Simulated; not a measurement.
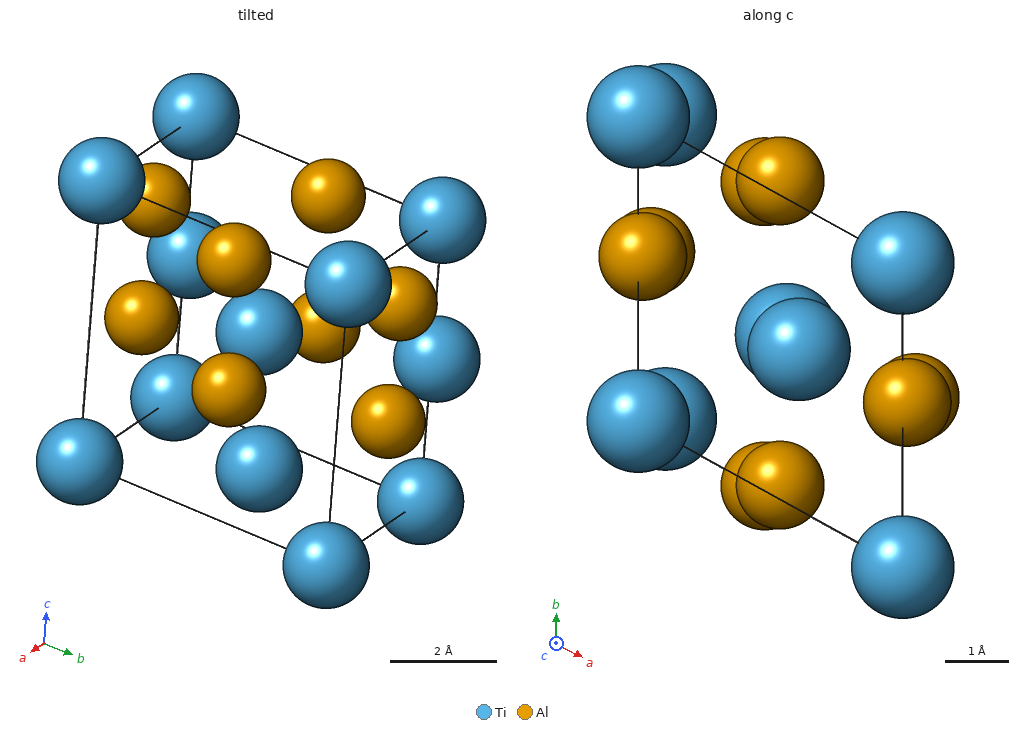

The structure above is drawn in spheres-only style and viewed slightly off an axis and along the c axis. The edges of the unit cell are marked. Some neighbours outside the box are added.

TiAl, a = 4.95 Å, b = 5.14 Å, c = 5.36 Å, α = 108.61°, β = 102.52°, γ = 112.21°.

The calculation used an electronic-structure code, DFT PBEsol, scalar-relativistic, plane waves, PAW, with wavefunction cutoff 420 eV, k-points about 0.11 Å⁻¹ apart, Gaussian smearing of 0.15 eV, no spin polarisation.

Is it conducting or gapped at this level?

A metal: bands cross the Fermi level.

Which way would the volume go on relaxing?

The computed pressure is 39.4 GPa (compressed: it would expand). The stress isn't hydrostatic: its largest component is 55.2 GPa.

It derives from a structure listed in the Materials Project. The cell was then strained or its atoms displaced on purpose. The program was used for an electronic-structure calculation on it.

At this level of theory the run's own cell isn't at rest (compressed, at 39 GPa and forces up to 8.1 eV/Å), so its distances can differ from those at equilibrium, the more so the softer the solid.

The PBEsol single point behind this (8 atoms in its input) took 2.1 min (wall time) on 2 threads of Intel Xeon 6975P-C (Granite Rapids), with a peak memory of 3.7 GiB. The command was `dft run input.yaml --threads 2 --pin off --max-ram 5120MiB --backend cpu --events-out ev --progress --plain --runs-dir out`. The host was shared, so the time is rough. The program was a development build.
